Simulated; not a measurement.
# Heat capacity of MgSc from its phonons

MgSc (space group Pm3̄m, No. 221); a = 3.563 Å. The phonons behind the curve were computed with PBEsol by density-functional perturbation theory on 4 × 4 × 4 wavevectors (a plane-wave cutoff of 420 eV and 12 × 12 × 12 k-points), at the computed lattice constants.

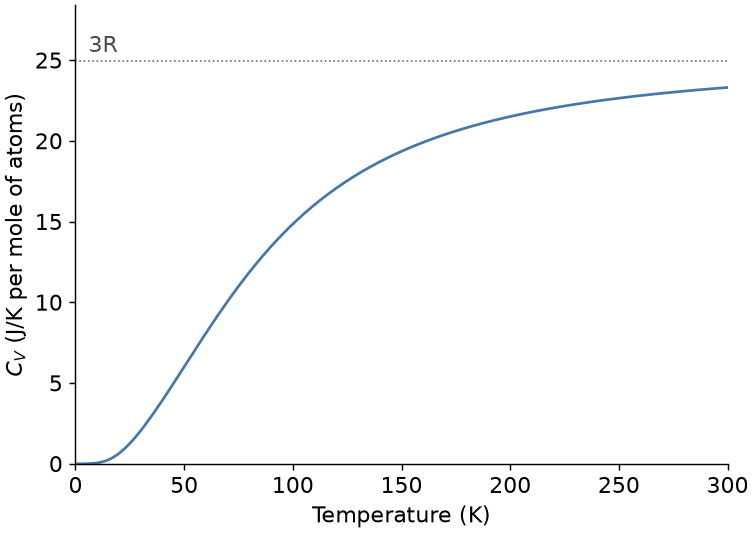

At 300 K the heat capacity is 23.3 J/K per mole of atoms, 93 % of the classical 3R = 24.9. It passes half of the classical value at 84 K. The highest phonon frequency is 266 cm⁻¹, which corresponds to 383 K: far below that temperature the stiffest modes are hardly excited. The calculation is harmonic and at constant volume, so a measured heat capacity at constant pressure lies somewhat higher at high temperature.

The structure is taken as given: this run doesn't tell whether it is the form that the compound takes at room conditions.

The run (DFPT phonons, PBEsol, MgSc, 2 atoms, k-mesh 12×12×12, cutoff 420 eV, q-mesh 4×4×4) took 6.7 min on 4 threads of Arm Neoverse N1, shared host.
